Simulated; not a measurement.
## SrCl2 (Fm-3m): V_Sr-S_Cl, q = −3

Wanted: the geometry of V_Sr-S_Cl at charge −3 in SrCl2 (Fm-3m), and the states that it brings. We take a cell of 54 host atoms with 1 site emptied and S put on another atom's site.

Calculated with an electronic-structure code; plane-wave PAW DFT, PBEsol; relaxation and single points of a defect supercell at fixed charge in a uniform background.

## (1) The structure

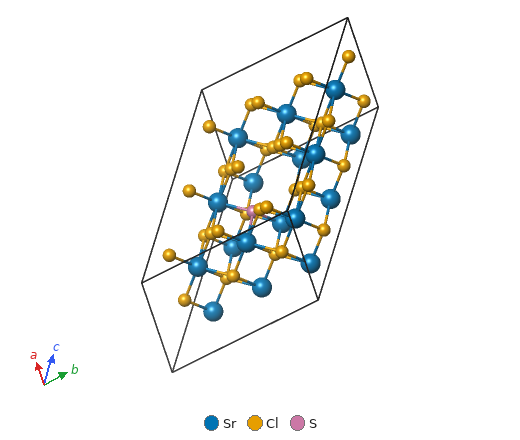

The starting structure, seen from a free direction (strontium blue, chlorine orange, sulfur pink). Bonds to atoms that aren't drawn are left out.

The cell holds 53 atoms: 17 Sr, 35 Cl and 1 S. Cell: a = 9.769 Å, b = 14.653 Å, c = 14.653 Å, α = 60.0°, β = 60.0°, γ = 60.0°. It derives from SrCl2 (space group Fm-3m). Nearest the centre at fractional (0.438, 0.292, 0.625): S5 at 1.50 Å, Cl36 at 2.86 Å, Cl42 at 2.86 Å, Cl18 at 2.86 Å, Cl8 at 3.76 Å, Sr34 at 3.76 Å, Cl32 at 3.76 Å, Sr40 at 3.76 Å. The cell carries charge −3.

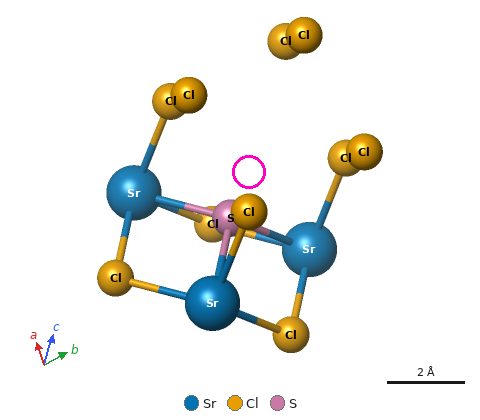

The atoms within 5 Å of the centre. A ring marks the centre wherever it is empty. Bonds to atoms that aren't drawn are left out.

The host's dielectric constants go in as inputs: 3.02 for the electrons alone, 7.80 with the ions, from a response run on this crystal (DFPT, PBEsol) at that run's own cell.

The cell's shortest repeat is 9.8 Å.

## (2) Relaxing the atoms, PBEsol

Each atom starts 0.05 Å or so off its site in a random direction: a symmetric start keeps its symmetry, and would miss off-centre moves and Jahn–Teller distortions. Forces are taken at one point at (¼, ¼, ¼). The cell holds 3 electrons more than the neutral one, with a uniform background that keeps it neutral on the whole.

qm3.relax/input.yaml reads:

```yaml
crystal:
  lattice:
    - [0.0, 6.90765922, 6.90765922]
    - [10.36148883, 0.0, 10.36148883]
    - [10.36148883, 10.36148883, 0.0]
  atoms:
    - { symbol: Sr, position: [0.0, 0.0, 0.0] }
    - { symbol: Cl, position: [0.375, 0.25, 0.25] }
    - { symbol: Cl, position: [0.125, 0.08333333, 0.08333333] }
    - { symbol: Sr, position: [0.0, 0.0, 0.33333333] }
    - { symbol: S, position: [0.375, 0.25, 0.58333333] }
    - { symbol: Cl, position: [0.125, 0.08333333, 0.41666667] }
    - { symbol: Sr, position: [0.0, 0.0, 0.66666667] }
    - { symbol: Cl, position: [0.375, 0.25, 0.91666667] }
    - { symbol: Cl, position: [0.125, 0.08333333, 0.75] }
    - { symbol: Sr, position: [0.0, 0.33333333, 0.0] }
    - { symbol: Cl, position: [0.375, 0.58333333, 0.25] }
    - { symbol: Cl, position: [0.125, 0.41666667, 0.08333333] }
    - { symbol: Sr, position: [0.0, 0.33333333, 0.33333333] }
    - { symbol: Cl, position: [0.375, 0.58333333, 0.58333333] }
    - { symbol: Cl, position: [0.125, 0.41666667, 0.41666667] }
    - { symbol: Sr, position: [0.0, 0.33333333, 0.66666667] }
    - { symbol: Cl, position: [0.375, 0.58333333, 0.91666667] }
    - { symbol: Cl, position: [0.125, 0.41666667, 0.75] }
    - { symbol: Sr, position: [0.0, 0.66666667, 0.0] }
    - { symbol: Cl, position: [0.375, 0.91666667, 0.25] }
    - { symbol: Cl, position: [0.125, 0.75, 0.08333333] }
    - { symbol: Sr, position: [0.0, 0.66666667, 0.33333333] }
    - { symbol: Cl, position: [0.375, 0.91666667, 0.58333333] }
    - { symbol: Cl, position: [0.125, 0.75, 0.41666667] }
    - { symbol: Sr, position: [0.0, 0.66666667, 0.66666667] }
    - { symbol: Cl, position: [0.375, 0.91666667, 0.91666667] }
    - { symbol: Cl, position: [0.125, 0.75, 0.75] }
    - { symbol: Sr, position: [0.5, 0.0, 0.0] }
    - { symbol: Cl, position: [0.875, 0.25, 0.25] }
    - { symbol: Cl, position: [0.625, 0.08333333, 0.08333333] }
    - { symbol: Sr, position: [0.5, 0.0, 0.33333333] }
    - { symbol: Cl, position: [0.875, 0.25, 0.58333333] }
    - { symbol: Cl, position: [0.625, 0.08333333, 0.41666667] }
    - { symbol: Sr, position: [0.5, 0.0, 0.66666667] }
    - { symbol: Cl, position: [0.875, 0.25, 0.91666667] }
    - { symbol: Cl, position: [0.625, 0.08333333, 0.75] }
    - { symbol: Sr, position: [0.5, 0.33333333, 0.0] }
    - { symbol: Cl, position: [0.875, 0.58333333, 0.25] }
    - { symbol: Cl, position: [0.625, 0.41666667, 0.08333333] }
    - { symbol: Sr, position: [0.5, 0.33333333, 0.33333333] }
    - { symbol: Cl, position: [0.875, 0.58333333, 0.58333333] }
    - { symbol: Cl, position: [0.625, 0.41666667, 0.41666667] }
    - { symbol: Cl, position: [0.875, 0.58333333, 0.91666667] }
    - { symbol: Cl, position: [0.625, 0.41666667, 0.75] }
    - { symbol: Sr, position: [0.5, 0.66666667, 0.0] }
    - { symbol: Cl, position: [0.875, 0.91666667, 0.25] }
    - { symbol: Cl, position: [0.625, 0.75, 0.08333333] }
    - { symbol: Sr, position: [0.5, 0.66666667, 0.33333333] }
    - { symbol: Cl, position: [0.875, 0.91666667, 0.58333333] }
    - { symbol: Cl, position: [0.625, 0.75, 0.41666667] }
    - { symbol: Sr, position: [0.5, 0.66666667, 0.66666667] }
    - { symbol: Cl, position: [0.875, 0.91666667, 0.91666667] }
    - { symbol: Cl, position: [0.625, 0.75, 0.75] }
  host:
    repeats: [2, 3, 3]
    atoms:
      - { symbol: Sr, position: [0.0, 0.0, 0.0] }
      - { symbol: Cl, position: [0.75, 0.75, 0.75] }
      - { symbol: Cl, position: [0.25, 0.25, 0.25] }
total_charge: -3
basis:
  ecutwfc: 420
  xc_grid: 2
hamiltonian:
  xc: pbesol
kpoints:
  mp_grid: { grid: [1, 1, 1], shift: [0.25, 0.25, 0.25] }
scf:
  occupations: { method: fixed }
  max_iter: 80
output:
  forces: true
  charged_corrections:
    epsilon: 3.02
    static_epsilon: 7.8
    defect_position: [0.4375, 0.291667, 0.625]
relax:
  f_tol: 0.02
  max_steps: 80
  random_displacement: { amplitude: 0.05, seed: 4148 }
checkpoint:
  write: "../qm3.relax.run"
  compress: false
  write_wavefunctions: true
  write_every: 100000
```

Started as:

```sh
dft run input.yaml --threads 4 --pin off --max-ram 14131MiB --backend cpu --events-out ev --progress --plain --runs-dir out
```

Numbers of over 12 decimals in the logs are rounded to 6 here.

Output:

```text
[... repeated set-up lines and file paths are left out, and long positions are rounded to six places ...]
Engine: dft, x86_64-unknown-linux-gnu
Pseudopotentials: kind: paw
Pseudopotential: Sr, paw, valence charge 10, recommended cutoff 420 eV (normal), Sr.paw
Pseudopotential: Cl, paw, valence charge 7, recommended cutoff 420 eV (normal), Cl.paw
Pseudopotential: S, paw, valence charge 6, recommended cutoff 420 eV (normal), S.paw
Functional definition: PBEsol
  exchange = pbesol_x
  correlation = pbesol_c
Crystal: 53 atoms, lattice volume = 1483.219 Å³
Basis set: ecut = 420 eV, 29085 PW (Γ), exchange–correlation on 144×200×200 points (8 copies of the dense FFT grid, shifted against one another)
Bands: 265, of which v1, the nominal top of the filled ones, is band 212 counted from 1 (211 counted from 0)
Symmetry: 1 space group operations
k-points: 1
Non-local potential: Sr, projectors of the file, l = 0: 3, l = 1: 2, l = 2: 2
Non-local potential: Cl, projectors of the file, l = 0: 2, l = 1: 2, l = 2: 2
Non-local potential: S, projectors of the file, l = 0: 2, l = 1: 2, l = 2: 2
PAW form: soft (Blöchl's): semilocal exchange-correlation on the pseudo side does not see the compensation charge
PAW frozen core: Sr, regenerated for the run's functional, and the local potential with it (the file was generated under x = pbe(κ = 0.804, μ = 0.219515), c = pbe(β = 0.066725))
PAW frozen core: Cl, regenerated for the run's functional, and the local potential with it (the file was generated under x = pbe(κ = 0.804, μ = 0.219515), c = pbe(β = 0.066725))
PAW frozen core: S, regenerated for the run's functional, and the local potential with it (the file was generated under x = pbe(κ = 0.804, μ = 0.219515), c = pbe(β = 0.066725))
PAW one-centre angular grid: Sr, 110 points (default); XC on 64 Gauss nodes
PAW one-centre angular grid: Cl, 110 points (default); XC on 64 Gauss nodes
PAW one-centre angular grid: S, 110 points (default); XC on 64 Gauss nodes
Initial density: superposition of atomic densities (neutral atoms scaled as one to the charged cell's electrons: chi_scale 0, normalization atom), corrected by the library's trained network
Initial wavefunctions: pseudopotential atomic-orbital guess
Functional: x = pbesol(κ = 0.804, μ = 0.123457), c = pbesol(β = 0.046)
SCF iter   1: F=—  HF=-97492.342482 eV  |F-HF|=—  |Δ(HF+E_count)|=         —  Δρ=1.07e-2  dr2=5.63e0  ethr=1.77e-3  ⟨swp⟩=7.0  Hψ=1175  notcnv=0  defer=48
preconditioner: auto → Resta (q_TF=auto, 2.214 Å⁻¹)  ε∞=2.9  [insulator: Δε(μ)=4.247 eV  Ē_g=13.947 eV  n_scr=280 (ndim 8)  ℏωp=19.0 eV  f_vac=0.095  ε∞_Penn≈2.9]
SCF iter   2: F=—  HF=-97490.644268 eV  |F-HF|=—  |Δ(HF+E_count)|=    1.70e0  Δρ=4.36e-3  dr2=8.78e-1  ethr=1.33e-3  ⟨swp⟩=4.0  Hψ=411  notcnv=0  defer=50
SCF iter   3: F=—  HF=-97490.363684 eV  |F-HF|=—  |Δ(HF+E_count)|=   2.81e-1  Δρ=1.86e-3  dr2=9.30e-2  ethr=2.07e-4  ⟨swp⟩=4.0  Hψ=444  notcnv=0  defer=51
SCF iter   4: F=—  HF=-97490.357885 eV  |F-HF|=—  |Δ(HF+E_count)|=   5.80e-3  Δρ=3.76e-4  dr2=4.06e-3  ethr=2.19e-5  ⟨swp⟩=4.0  Hψ=442  notcnv=0  defer=51
SCF iter   5: F=—  HF=-97490.362042 eV  |F-HF|=—  |Δ(HF+E_count)|=   4.16e-3  Δρ=1.46e-4  dr2=6.83e-4  ethr=9.58e-7  ⟨swp⟩=4.0  Hψ=424  notcnv=0  defer=51
SCF iter   6: F=—  HF=-97490.362523 eV  |F-HF|=—  |Δ(HF+E_count)|=   4.80e-4  Δρ=5.18e-5  dr2=6.20e-5  ethr=1.61e-7  ⟨swp⟩=3.0  Hψ=423  notcnv=0  defer=51
SCF iter   7: F=-97490.362624 eV  HF=-97490.362614 eV  |F-HF|=9.78e-6  |Δ(HF+E_count)|=   9.17e-5  Δρ=1.63e-5  dr2=6.99e-6  ethr=2.36e-9  ⟨swp⟩=6.0  Hψ=971  notcnv=0
SCF 1 converged in 7 iterations: F = -97490.362624 eV  dr2 = 6.99e-6
  greatest PAW one-centre occupation: 0.986 electrons in one spin orbital (limit 2), on the Sr atom at site 18 (counted from 0), in its partial waves of l = 0
relax step   1: F+E_penalty+E_count = -97490.36262402 eV  Δ(F+E_penalty+E_count) = +0.000e0 eV  max|allowed force component| = 1.243e0 eV/Å  Δτ_max = 0.0000 Å  (7 SCF iters, dr2 threshold 1.00e-5 eV, accepted)
[... the SCF cycles and remarks between the steps are left out from here to the last step ...]
relax step   2: F+E_penalty+E_count = -97491.93951929 eV  Δ(F+E_penalty+E_count) = -1.577e0 eV  max|allowed force component| = 3.625e-1 eV/Å  Δτ_max = 0.1950 Å  (7 SCF iters, dr2 threshold 9.65e-5 eV, accepted)
relax step   3: F+E_penalty+E_count = -97492.03481621 eV  Δ(F+E_penalty+E_count) = -9.530e-2 eV  max|allowed force component| = 4.858e-1 eV/Å  Δτ_max = 0.2000 Å  (6 SCF iters, dr2 threshold 8.22e-6 eV, accepted)
relax step   4: F+E_penalty+E_count = -97492.22122548 eV  Δ(F+E_penalty+E_count) = -1.864e-1 eV  max|allowed force component| = 1.171e-1 eV/Å  Δτ_max = 0.1344 Å  (5 SCF iters, dr2 threshold 2.01e-5 eV, accepted)
relax step   5: F+E_penalty+E_count = -97492.22805250 eV  Δ(F+E_penalty+E_count) = -6.827e-3 eV  max|allowed force component| = 1.989e-2 eV/Å  Δτ_max = 0.0253 Å  (5 SCF iters, dr2 threshold 8.58e-7 eV, accepted)
relax step   6: F+E_penalty+E_count = -97492.22805264 eV  Δ(F+E_penalty+E_count) = -1.413e-7 eV  max|allowed force component| = 2.001e-2 eV/Å  Δτ_max = 0.0000 Å  (3 SCF iters, accepted)
SCF iter   1: F=—  HF=-97492.228192 eV  |F-HF|=—  |Δ(HF+E_count)|=         —  Δρ=1.55e-4  dr2=5.07e-4  ethr=1.64e-6  ⟨swp⟩=6.0  Hψ=478  notcnv=0  defer=51
SCF iter   2: F=—  HF=-97492.228081 eV  |F-HF|=—  |Δ(HF+E_count)|=   1.10e-4  Δρ=6.65e-5  dr2=7.18e-5  ethr=1.20e-7  ⟨swp⟩=2.0  Hψ=448  notcnv=0  defer=51
SCF iter   3: F=—  HF=-97492.228419 eV  |F-HF|=—  |Δ(HF+E_count)|=   3.38e-4  Δρ=1.92e-5  dr2=4.34e-6  ethr=1.69e-8  ⟨swp⟩=2.0  Hψ=414  notcnv=0  defer=51
SCF iter   4: F=—  HF=-97492.228420 eV  |F-HF|=—  |Δ(HF+E_count)|=   9.78e-7  Δρ=3.26e-6  dr2=2.79e-7  ethr=1.02e-9  ⟨swp⟩=2.0  Hψ=427  notcnv=0  defer=51
SCF iter   5: F=-97492.228420 eV  HF=-97492.228420 eV  |F-HF|=3.49e-8  |Δ(HF+E_count)|=   1.41e-7  Δρ=1.09e-6  dr2=2.64e-8  ethr=2.36e-11  ⟨swp⟩=5.0  Hψ=908  notcnv=0
SCF 7 converged in 5 iterations: F = -97492.228420 eV  dr2 = 2.64e-8
relax step   7: F+E_penalty+E_count = -97492.22842037 eV  Δ(F+E_penalty+E_count) = -3.677e-4 eV  max|allowed force component| = 6.051e-3 eV/Å  Δτ_max = 0.0075 Å  (5 SCF iters, accepted)
NSCF: frozen V_eff on 1 k-points
the band table was solved once a step of the walk had ended and its energy, with any forces and stress, was formed, with the checks that follow a solve (1411 applications of the Hamiltonian). They found nothing against the state; [...]
SCF converged after 5 iterations
Free energy (F): -97492.228420 eV
Harris-Foulkes:  -97492.228420 eV  (|F-HF|=3.49e-8)
Internal energy: -97492.228420 eV  (E = F + TS)
E sigma→0 (E₀):  -97492.228420 eV
Fermi energy:    5.238460 eV
--- Per-component energies (eV) ---
  E_band       = -2546.293807
  E_kinetic    = 9966.733924
  E_local      = -21297.381269  (includes V_loc(G=0)·N_el)
  E_nonlocal   = 4503.383922
  E_hartree    = 6022.584745
  E_xc         = -6769.988195
  E_vxc        = -7142.198020  (∫ρ·V_xc dr)
  E_paw        = -68006.981964  (= ΣΔE_a)
  E_vpaw       = -622.005609  (= ΣTr[D̂ρ^β])
  E_aug_tail   = 0.003260  (compensation charges beyond the density's cutoff)
  E_ewald      = -21915.673822
  E_core_change = 5.090979  (= ΣΔE_core)
  E_smearing   = -0.000000  (= −TS)
  E_closure    = 0.000000  (closes the sum)
  E_deformation_potential = -34.555453  (in the stress; not in F)
  Σ components = -97492.228420   (vs F -97492.228420, Δ=0.00e0)
--- Forces (eV/Å), atoms counted from 1 ---
  atom   1  Sr    -0.00007577     0.00176836    -0.00092135
  atom   2  Cl     0.00105031     0.00127104    -0.00073229
  [... 2 atoms left out ...]
  atom   5  S     -0.00605149     0.00107403     0.00014153
  [... 2 atoms left out ...]
  atom   8  Cl    -0.00088985    -0.00124604    -0.00015286
  [... 5 atoms left out ...]
  atom  14  Cl    -0.00048182    -0.00019570    -0.00062686
  [... 1 atom left out ...]
  atom  16  Sr    -0.00426223    -0.00201900    -0.00181330
  [... 1 atom left out ...]
  atom  18  Cl     0.00168177     0.00011283    -0.00013854
  [... 13 atoms left out ...]
  atom  32  Cl     0.00072789    -0.00015316    -0.00091497
  [... 1 atom left out ...]
  atom  34  Sr     0.00064922    -0.00216923    -0.00097969
  [... 1 atom left out ...]
  atom  36  Cl     0.00068068     0.00283292     0.00117076
  [... 3 atoms left out ...]
  atom  40  Sr     0.00085478    -0.00078191     0.00000262
  [... 1 atom left out ...]
  atom  42  Cl     0.00056179     0.00040450     0.00236134
  [... 11 atoms left out ...]
  max |Σ_I F_I| component: 6.11e-5 eV/Å
--- Charged-cell corrections in eV (Makov–Payne, q = -3.000 e, ε = 7.800) ---
  F (periodic)     = -97492.228420  (uncorrected; the corrections below are reported, never added to it)
  E_corr1          = +2.042815  (monopole, q²α_M/2εL)
  F Makov-Payne    = -97490.185606  (F + E_corr1; no measured alignment; for a localised charge, not one spread in a band: unchecked)
  no potential alignment in this run, which stands beside a crystal: run the host's input off dft write-host-input, and read the two finished runs by dft place-levels (neither reads a slab, a wire or a sheet, whose cell leaves a vacuum)
--- Band table (eV) ---
  k-point 0: bands = ["-29.9032", "-29.9027", "-29.8604", "-29.8504", [... 257 left out ...] "10.3608", "10.3746", "10.4121", "10.4406"]
--- Relaxed structure (7 steps of the walk, 7 accepted, 0 SCFs on fresh bases) ---
  F+E_penalty+E_count = -97492.22842037 eV   max|allowed force component| = 6.051e-3 eV/Å
  atoms:
    - { symbol: Sr, position: [0.000200, -0.002321, 0.001692] }
    - { symbol: Cl, position: [0.374129, 0.249261, 0.250158] }
    [... 2 atoms left out ...]
    - { symbol: S, position: [0.363658, 0.245071, 0.578639] }
    [... 2 atoms left out ...]
    - { symbol: Cl, position: [0.365295, 0.246401, 0.932668] }
    [... 5 atoms left out ...]
    - { symbol: Cl, position: [0.365272, 0.599094, 0.579971] }
    [... 1 atom left out ...]
    - { symbol: Sr, position: [0.018479, 0.328047, 0.661586] }
    [... 1 atom left out ...]
    - { symbol: Cl, position: [0.090841, 0.426614, 0.760150] }
    [... 13 atoms left out ...]
    - { symbol: Cl, position: [0.899274, 0.244267, 0.577814] }
    [... 1 atom left out ...]
    - { symbol: Sr, position: [0.490787, 0.017715, 0.661645] }
    [... 1 atom left out ...]
    - { symbol: Cl, position: [0.636790, 0.066071, 0.758494] }
    [... 3 atoms left out ...]
    - { symbol: Sr, position: [0.490737, 0.328071, 0.351293] }
    [... 1 atom left out ...]
    - { symbol: Cl, position: [0.636807, 0.424928, 0.399641] }
    [... 11 atoms left out ...]
```

It took 59 s on 4 threads of Intel Xeon Platinum 8488C (Sapphire Rapids), shared host; peak memory 2.5 GiB.

Relaxation path:

```
step  energy less that of the first step (eV)  largest force component (eV/Å)
   1                                   0.0000                          1.2426
   2                                  -1.5769                          0.3625
   3                                  -1.6722                          0.4858
   4                                  -1.8586                          0.1171
   5                                  -1.8654                          0.0199
   6                                  -1.8654                          0.0200
   7                                  -1.8658                          0.0061
```

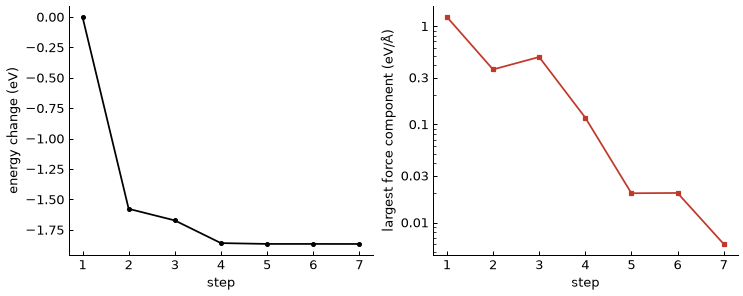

Energy and largest force along the relaxation.

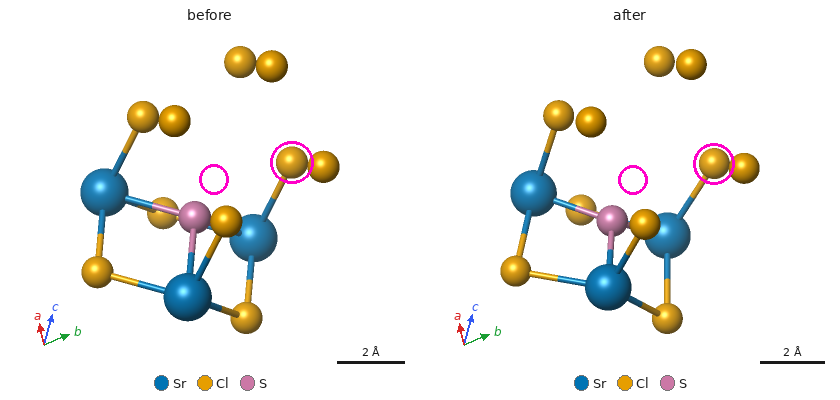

Before and after: the atoms that start within 5 Å of the centre. Cl18, which moves most, is ringed if it is among them. A ring with no atom in it marks the empty centre. Bonds to atoms that aren't drawn are left out.

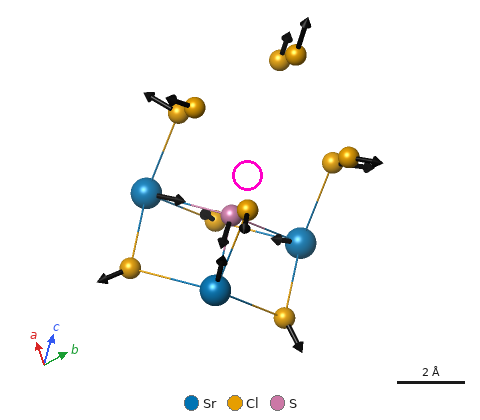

Displacements in the relaxation from the typed sites near the centre, exaggerated, the mean shift taken out; the longest in the cell stands for 0.27 Å. A ring marks the centre wherever it is empty. Bonds to atoms that aren't drawn are left out.

The atoms that moved most (Å, from the sites as typed, ahead of the random displacement, the mean shift of all atoms taken out):

```
atom      dx      dy      dz  length
Cl18   0.202  -0.129  -0.129   0.272
Cl44   0.125   0.147   0.147   0.242
Cl36  -0.097   0.171  -0.093   0.218
Cl42  -0.097  -0.093   0.171   0.218
Sr40   0.125   0.124  -0.115   0.210
Sr34   0.125  -0.114   0.124   0.210
  S5  -0.106  -0.125  -0.125   0.207
Cl15  -0.010  -0.193   0.065   0.204
```

The largest force component ends at 0.0061 eV/Å, within the tolerance of 0.02 eV/Å. The energy fell by 1.87 eV, counted from the randomly displaced start.

The atoms nearest to the centre after the run:

```
atom  distance (Å)
  S5         1.701
Cl42         3.071
Cl36         3.074
Cl18         3.133
Sr40         3.563
Sr34         3.565
Sr16         3.638
Cl32         3.942
Cl14         3.942
 Cl8         3.945
```

[end of part 1 of 2]

[Logs are printed without paths, hosts, clocks, repeated set-up lines and the standing remarks that a program may print on its own settings, such as how far it seeks lower states.]

[Hosts, paths, dates, database ids (printed as entryN), source tags and the programs' standing remarks are cut or masked in the printed files.]

[A defect's name tells the site on which it was built; relaxed atoms can leave that site.]

[For some hosts the program warned that the k-mesh of the response run may be too coarse for force constants and the static dielectric constant; such warnings are not shown here.]
